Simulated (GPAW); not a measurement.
TlBr (Pm-3m): how ε∞ follows the gap

The empty bands of TlBr (Pm-3m) are shifted up rigidly by Δ, and ε∞ is computed for each shift.

Symmetry: Pm-3m, No. 221, cubic system. The conventional cell has a = 3.980 Å, b = 3.980 Å, c = 3.980 Å, α = 90.00°, β = 90.00°, γ = 90.00°. Tl on site a is surrounded by 8 Br at 3.45 Å. Br on site b has 8 Tl at 3.45 Å as nearest neighbours.

Method: GPAW 26.7.0, PBE, RPA, k-mesh 9×9×9, local fields up to 50 eV, Lorentzian half width 0.15 eV.

Launch of the response step: `OMP_NUM_THREADS=1 python df.py`. The series took 2.3 min in all, its band step included, on 1 thread of Arm Neoverse V2, with other jobs on the host.

| Δ (eV) | ε∞ |
| --- | --- |
| 0.00 | 5.638 |
| 0.40 | 5.308 |
| 0.80 | 5.027 |
| 1.20 | 4.787 |
| 1.60 | ? |
| 2.00 | 4.392 |

With one effective transition at E₀ and fixed dipole strength, ε∞ − 1 = A/(E₀ + Δ), so 1/(ε∞ − 1) is linear in Δ.

Working, on the rows shown:

| x = Δ (eV) | y = 1/(ε∞ − 1) |
| --- | --- |
| 0 | 0.21561 |
| 0.4 | 0.232126 |
| 0.8 | 0.248324 |
| 1.2 | 0.264061 |
| 2 | 0.294811 |

Means: x̄ = 0.88, ȳ = 0.25099. Σ(x − x̄)(y − ȳ) = 0.09366, Σ(x − x̄)² = 2.368. Slope = 0.09366 / 2.368 = 0.03955; intercept = ȳ − slope · x̄ = 0.21618. Turned back into ε∞, the line misses the rows shown by at most 0.012.

Task: Predict the last column of the withheld row from the fit.

Result: At x = 1.6 the line gives y = 0.27947, that is 4.578. The run gave 4.576, so the interpolation is off by 0.0023, 0.2 % of the range in the table.

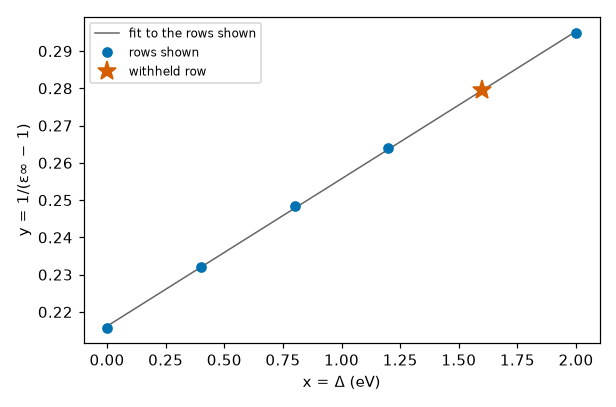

Refitted with all rows, the slope is 0.03959 and the intercept 0.21617. These give E₀ = intercept/slope = 5.5 eV, far above the least direct gap of 2.09 eV: most of the screening comes from transitions well over the edge. Over the first step ε∞ falls by 15 % per eV. Excitons are left out. The values come from a sum over the points of one k-mesh and carry its error, which grows as the direct gap shrinks. Spin-orbit coupling is left out.
